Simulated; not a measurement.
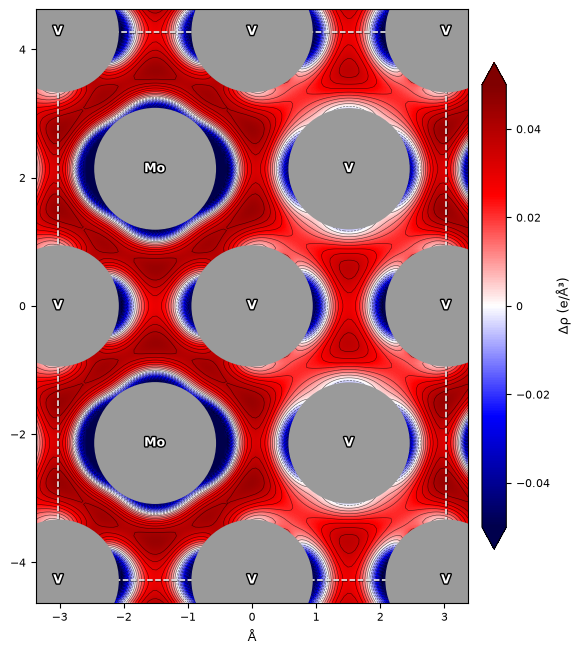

V₃Mo. Bonding charge density, ρ(crystal) − Σ ρ(neutral atoms): a map on the (011) plane of the conventional cell, with grey discs over the atomic cores. Cores are masked to 0.9 Å (V) and 1.0 Å (Mo).

Space group Fm-3m; computed without spin polarisation. The cell comes from a database of computed structures, not from a measurement.

Computed with DFT r2SCAN, scalar-relativistic, plane waves, PAW.

Core electrons are frozen (PAW), so the fields are smoothed inside the atomic spheres.

### Read the map: where is density gained and where lost?

V–V (2.62 Å): Δρ is +0.02 e/Å³ at the midpoint.
- Mo–V (2.62 Å): Δρ is +0.04 e/Å³ at the midpoint.
- Over the whole cell, outside the masked cores, the largest gain, 0.05 e/Å³, lies 1.7 Å from a vanadium nucleus and 1.7 Å from a molybdenum one, and the largest loss lies at the edge of the masked core of Mo.
- In all about 0.26 e an atom is rearranged against the free atoms.

The run behind this (4 atoms in its input) took 84 s on one thread of Arm Neoverse N1, with a peak memory of 0.51 GiB. Command: `dft run input.yaml --threads 1 --pin off --max-ram 2560MiB --backend cpu --events-out ev --progress --plain --runs-dir out`. The host was shared, so the time is rough. The program was a development build.
